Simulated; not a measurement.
# AlH4 (doublet): correlated methods under varied settings at distance H2–H3 = 1.391 Å

Aim: run AlH4 (doublet) at one geometry under a spread of methods and options, and see what each costs and gives.

Program: an electronic-structure code, Gaussian basis. Level of theory: the settings change from run to run. These are calculated values, not measurements.

27 further runs of the same task are left out: 8 for a known fault of the program, 4 for a mislabelled method, 10 that didn't finish, 5 set aside as unsound or not needed.

**1. The system**

The geometry derives from a PBE0/def2-TZVP stationary point (not a proven minimum). One bond is set to the value named and the two fragments are kept rigid.

5 atoms, charge 0, spin multiplicity 2.

Atoms are counted from 1 here; the program's logs count them from 0.

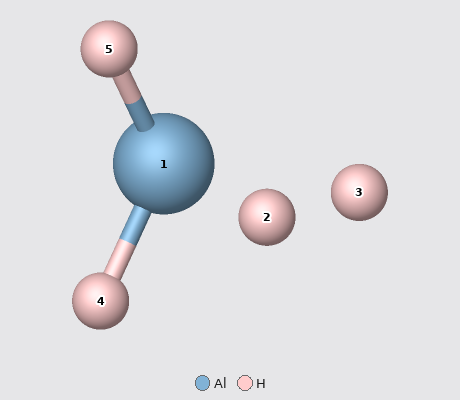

The geometry (aluminium light blue, hydrogen pink); atoms are numbered from 1 in the order of the file.

**2. CASSCF(7,6)/STO-3G**

Input file in.yaml:

```yaml
crystal:
  periodic: [false, false, false]
  atoms:
    - {symbol: Al, position_ang: [-0.039585, 0.000430, -0.131990]}
    - {symbol: H, position_ang: [0.469004, 0.002085, 1.986550]}
    - {symbol: H, position_ang: [-0.920837, -0.017349, 1.933222]}
    - {symbol: H, position_ang: [0.753583, 1.383593, -0.188019]}
    - {symbol: H, position_ang: [0.757894, -1.379846, -0.198512]}
basis:
  gaussian: {orbitals: STO-3G}
magnetization: {spin_polarized: false, initial_magnetization: 1}
correlation: {active_space: {window: {electrons: 7, orbitals: 6}}}
output: {forces: true}
```

On the command line:

```sh
dft run in.yaml --threads 1 --pin off --events-out ev --progress --plain --max-ram 2393MiB
```

Output:

```text
Functional definition: HF
  name "HF"
  cite "Fock, Z. Phys. 61, 126 (1930) doi:10.1007/BF01340294"
  parent pbe
  exchange = exact_x
  correlation = 0
142 factors; integrals over basis functions are off by at most 3.7e-5 eV
mean field evaluation 1: about -6557.4546 eV, gradient 1.2e1 eV
mean field evaluation 2: about -6557.4806 eV, gradient 1.2e1 eV
mean field evaluation 4: about -6558.6027 eV, gradient 1.3e0 eV
mean field evaluation 8: about -6558.7068 eV, gradient 1.3e-1 eV
mean field -6558.70782380 eV, -241.0280668729 hartree, gradient 1.9e-6 eV, S^2 0.750000; 0 other end points of the search recorded, 0 dependent functions left out
reference -6558.70782380 eV, -241.0280668729 hartree; 9, 8 occupied and 4, 5 virtual orbitals, 142 factors
state -6560.84461920 eV, -241.1065926554 hartree
1 active orbitals were swapped for others, from the solution at -6560.84448484 eV, -241.1065877179 hartree to that at -6560.84461920 eV, -241.1065926554 hartree; typed "places" are swapped only where nearly empty or full, and so, without "given_window_search", are "orbital_numbers", "shells" and a window whose orbitals a file names under [Active]
the calculation of the forces begins
Total energy: -6560.84461920 eV, -241.1065926554 hartree
Atom 0 at    -0.039585     0.000430    -0.131990 Å, force     0.902803    -0.542376     0.263832 eV/Å
Atom 1 at     0.469004     0.002085     1.986550 Å, force    -4.048138    -0.058050     0.086004 eV/Å
Atom 2 at    -0.920837    -0.017349     1.933222 Å, force     4.468867     0.060716    -0.578677 eV/Å
Atom 3 at     0.753583     1.383593    -0.188019 Å, force    -0.501948    -1.439946     0.092938 eV/Å
Atom 4 at     0.757894    -1.379846    -0.198512 Å, force    -0.821585     1.979657     0.135903 eV/Å
Dipole moment:    -0.334847     0.031062     0.098131 e Å
```

It took 0.66 s on 1 thread of Arm Neoverse V1, shared host.

From the report: 300 determinants; active occupations 2.00, 1.97, 1.83, 1.01, 0.16, 0.03.

**3. CASSCF(1,5)/6-31G**

Changes to in.yaml since step 2:

```diff
@@ -9,5 +9,6 @@
 basis:
-  gaussian: {orbitals: STO-3G}
+  gaussian: {orbitals: 6-31G}
 magnetization: {spin_polarized: false, initial_magnetization: 1}
-correlation: {active_space: {window: {electrons: 7, orbitals: 6}}}
+hamiltonian: {pseudopotentials: {relativity: none}}
+correlation: {active_space: {window: {electrons: 1, orbitals: 5}}}
 output: {forces: true}
```

Same command.

Output, shortened:

```text
Functional definition: HF
  name "HF"
  cite "Fock, Z. Phys. 61, 126 (1930) doi:10.1007/BF01340294"
  parent pbe
[...]
266 factors; integrals over basis functions are off by at most 6.2e-4 eV
[...]
mean field -6640.03731665 eV, -244.0168706080 hartree, gradient 2.6e-6 eV, S^2 0.750000; 1 other end points of the search recorded, 0 dependent functions left out
reference -6640.03731665 eV, -244.0168706080 hartree; 9, 8 occupied and 12, 13 virtual orbitals, 266 factors
state -6640.03731665 eV, -244.0168706080 hartree
[...]
Total energy: -6640.03731665 eV, -244.0168706080 hartree
Atom 0 at    -0.039585     0.000430    -0.131990 Å, force     0.104342    -0.012650     1.006402 eV/Å
Atom 1 at     0.469004     0.002085     1.986550 Å, force    -3.406958    -0.051288    -0.074175 eV/Å
Atom 2 at    -0.920837    -0.017349     1.933222 Å, force     3.665812     0.060742    -0.688481 eV/Å
Atom 3 at     0.753583     1.383593    -0.188019 Å, force    -0.183906     0.150473    -0.119561 eV/Å
Atom 4 at     0.757894    -1.379846    -0.198512 Å, force    -0.179290    -0.147277    -0.124186 eV/Å
Dipole moment:    -0.236026     0.000576     0.002744 e Å
```

Wall time 0.24 s (1 thread of Arm Neoverse V1, shared host).

From the report: 5 determinants; active occupations 1.00, 0.00, 0.00, 0.00, 0.00. With so small a space the active step adds no correlation: the energy is the mean field's.

**4. CCSD on UHF/6-31G**

Changes to in.yaml since step 3:

```diff
@@ -9,6 +9,6 @@
 basis:
-  gaussian: {orbitals: 6-31G}
-magnetization: {spin_polarized: false, initial_magnetization: 1}
+  gaussian: {orbitals: 6-31G, point_charges: [{charge: 1.00, position_ang: [5.601, 0.408, -0.084]}]}
+magnetization: {spin_polarized: true, initial_magnetization: 1}
 hamiltonian: {pseudopotentials: {relativity: none}}
-correlation: {active_space: {window: {electrons: 1, orbitals: 5}}}
+correlation: {method: ccsd, electrons: outside_noble_gas}
 output: {forces: true}
```

Same command.

Output, shortened:

```text
Functional definition: HF
  name "HF"
  cite "Fock, Z. Phys. 61, 126 (1930) doi:10.1007/BF01340294"
  parent pbe
[...]
266 factors; integrals over basis functions are off by at most 6.2e-4 eV
[...]
mean field -6640.39051550 eV, -244.0298504262 hartree, gradient 2.3e-6 eV, S^2 0.964931; 2 other end points of the search recorded, 0 dependent functions left out
determinant -6640.39051550 eV, -244.0298504262 hartree, with singles and doubles -6642.62845886 eV, -244.1120933277 hartree
determinant -6637.44620094 eV, -243.9216488621 hartree, with singles and doubles -6639.78625879 eV, -244.0076444017 hartree
determinant -6637.21561088 eV, -243.9131748336 hartree, with singles and doubles -6639.57226531 eV, -243.9997802863 hartree
5 core orbitals not correlated: weight in the atoms' cores, before any rotation towards them, 1.000 or more for the frozen orbitals, at most 0.000 for the correlated occupied ones
reference -6640.39051550 eV, -244.0298504262 hartree; 4, 3 occupied and 12, 13 virtual orbitals, 266 factors
second order -1.27525197 eV of doubles, -0.00000000 eV of singles
cycle   1  -2.23962868 eV  change   -1.7e-3 eV  update   3.2e-3
[...]
cycle  12  -2.24669258 eV  change    2.9e-6 eV  update   9.3e-7
[...]
Total energy: -6642.63720808 eV, -244.1124148558 hartree
Atom 0 at    -0.039585     0.000430    -0.131990 Å, force    -0.546836    -0.037297     0.823277 eV/Å
Atom 1 at     0.469004     0.002085     1.986550 Å, force    -2.566268    -0.040288    -0.004349 eV/Å
Atom 2 at    -0.920837    -0.017349     1.933222 Å, force     2.805162     0.050581    -0.594308 eV/Å
Atom 3 at     0.753583     1.383593    -0.188019 Å, force     0.187966     0.403305    -0.106837 eV/Å
Atom 4 at     0.757894    -1.379846    -0.198512 Å, force     0.171006    -0.375124    -0.115574 eV/Å
Dipole moment:    -0.316030    -0.011937     0.051970 e Å
```

It took 0.57 s on 1 thread of Arm Neoverse V1, shared host.

From the report: ⟨S²⟩ of the determinant 0.965 (pure doublet: 0.75); correlation -2.2467 eV; T1 0.063; largest double amplitude 0.07.

**5. MRCISD+Q(5,3)/STO-3G**

Input file in.yaml:

```yaml
crystal:
  periodic: [false, false, false]
  atoms:
    - {symbol: Al, position_ang: [-0.039585, 0.000430, -0.131990]}
    - {symbol: H, position_ang: [0.469004, 0.002085, 1.986550]}
    - {symbol: H, position_ang: [-0.920837, -0.017349, 1.933222]}
    - {symbol: H, position_ang: [0.753583, 1.383593, -0.188019]}
    - {symbol: H, position_ang: [0.757894, -1.379846, -0.198512]}
basis:
  gaussian: {orbitals: STO-3G, fitting: {mean_field: def2-universal-jkfit}}
magnetization: {spin_polarized: false, initial_magnetization: 1}
hamiltonian: {pseudopotentials: {relativity: scalar}}
correlation: {method: fic_mrcisd_q, electrons: outside_noble_gas, active_space: {window: {electrons: 5, orbitals: 3}}}
accuracy: high
scf: {lower_state_search: off}
```

Same command.

Output, shortened:

```text
Functional definition: HF
  name "HF"
  cite "Fock, Z. Phys. 61, 126 (1930) doi:10.1007/BF01340294"
  parent pbe
[...]
200 factors; integrals over basis functions are off by at most 7.0e-3 eV
[...]
mean field -6567.82639309 eV, -241.3631681136 hartree, gradient 1.0e-8 eV, S^2 0.750000; 0 other end points of the search recorded, 0 dependent functions left out
reference -6567.82639309 eV, -241.3631681136 hartree; 9, 8 occupied and 4, 5 virtual orbitals, 200 factors
state -6567.82639309 eV, -241.3631681136 hartree
contracted CI cycle   1: correlation 0.00000000 eV, 0.0000000000 hartree, residual 8.18e0 eV
contracted CI cycle   2: correlation -2.51564592 eV, -0.0924482825 hartree, residual 2.03e0 eV
contracted CI cycle   3: correlation -2.65616823 eV, -0.0976123819 hartree, residual 5.91e-1 eV
contracted CI cycle   4: correlation -2.66871930 eV, -0.0980736254 hartree, residual 1.82e-1 eV
[...]
contracted CI cycle  11: correlation -2.67029471 eV, -0.0981315205 hartree, residual 2.01e-4 eV
contracted CI cycle  12: correlation -2.67029471 eV, -0.0981315206 hartree, residual 6.14e-5 eV
contracted CI cycle  13: correlation -2.67029471 eV, -0.0981315206 hartree, residual 1.72e-5 eV
contracted CI cycle  14: correlation -2.67029471 eV, -0.0981315206 hartree, residual 5.25e-6 eV
contracted CI cycle  15: correlation -2.67029471 eV, -0.0981315206 hartree, residual 1.67e-6 eV
contracted CI cycle  16: correlation -2.67029471 eV, -0.0981315206 hartree, residual 5.67e-7 eV
contracted CI cycle  17: correlation -2.67029471 eV, -0.0981315206 hartree, residual 1.82e-7 eV
state -6567.82639309 eV, -241.3631681136 hartree; corrected -6570.82966674 eV, -241.4735363844 hartree
WARN: 2 active orbitals are nearly empty or full. The corrections depend on them more than the energy does, and are more stable in an active space without them
Total energy: -6570.82966674 eV, -241.4735363844 hartree
Relativity: scalar
Checks for a lower state left out: stability, starts, cluster_reference, orbital_swaps, neighbouring_geometries, increment
```

Run time: 0.18 s. Hardware: 1 thread of Arm Neoverse V1, shared host.

From the report: 3 determinants; active occupations 2.00, 2.00, 1.00. The report marks this result as in doubt.

**6. CCSDT(Q) on UHF/def2-SVP**

Input file in.yaml:

```yaml
crystal:
  periodic: [false, false, false]
  atoms:
    - {symbol: Al, position_ang: [-0.039585, 0.000430, -0.131990]}
    - {symbol: H, position_ang: [0.469004, 0.002085, 1.986550]}
    - {symbol: H, position_ang: [-0.920837, -0.017349, 1.933222]}
    - {symbol: H, position_ang: [0.753583, 1.383593, -0.188019]}
    - {symbol: H, position_ang: [0.757894, -1.379846, -0.198512]}
basis:
  gaussian: {orbitals: def2-SVP}
magnetization: {spin_polarized: true, initial_magnetization: 1}
correlation: {method: ccsdt_q, electrons: outside_noble_gas}
accuracy: high
scf: {omitted_lower_state_checks: [cluster_reference]}
```

Launched as before.

Output, shortened:

```text
Functional definition: HF
  name "HF"
  cite "Fock, Z. Phys. 61, 126 (1930) doi:10.1007/BF01340294"
  parent pbe
[...]
768 factors; integrals over basis functions are off by at most 3.8e-9 eV
[...]
mean field -6639.32208028 eV, -243.9905861561 hartree, gradient 2.7e-8 eV, S^2 0.940322; 0 other end points of the search recorded, 0 dependent functions left out
5 core orbitals not correlated: weight in the atoms' cores, before any rotation towards them, 1.000 or more for the frozen orbitals, at most 0.000 for the correlated occupied ones
reference -6639.32208028 eV, -243.9905861561 hartree; 4, 3 occupied and 29, 30 virtual orbitals, 768 factors
second order -2.24178857 eV of doubles, -0.00000000 eV of singles
cycle   1  -2.76459881 eV  change   -5.2e-1 eV  update   7.8e-2
[...]
cycle  32  -3.38928728 eV  change  -4.8e-10 eV  update  3.0e-10
perturbative correction -0.00252328 eV, -0.0000927289 hartree
Total energy: -6642.71389084 eV, -244.1152328951 hartree
Checks for a lower state left out: cluster_reference
```

It took 14 s on 1 thread of Arm Neoverse V1, shared host.

From the report: ⟨S²⟩ of the determinant 0.940 (pure doublet: 0.75); correlation -3.3918 eV; T1 0.064; largest double amplitude 0.08.

**7. The runs in one table**

 † marks a result that the program doubts.

```csv
level,correlated,functions,energy (eV),time
"CASSCF(7,6)/STO-3G",,13,-6560.8446,0.66 s
"CASSCF(1,5)/6-31G",,21,-6640.0373,0.24 s
CCSD on UHF/6-31G (beside a point charge),outside noble gas,21,-6642.6372,0.57 s
"MRCISD+Q(5,3)/STO-3G (relativity set) †",outside noble gas,13,-6570.8297,0.18 s
CCSDT(Q) on UHF/def2-SVP,outside noble gas,38,-6642.7139,14 s
```

**8. Outcome**

| quantity | value |
| --- | --- |
| runs | 5 |
| quickest | MRCISD+Q(5,3)/STO-3G (relativity set) †, 0.18 s |
| slowest | CCSDT(Q) on UHF/def2-SVP, 14 s |

Total energies in different bases, with other cores or another treatment of relativity can't be set against each other. CCSDT(Q) on UHF/def2-SVP took 78 times as long as MRCISD+Q(5,3)/STO-3G (relativity set) †; the jobs differ in more than the method.
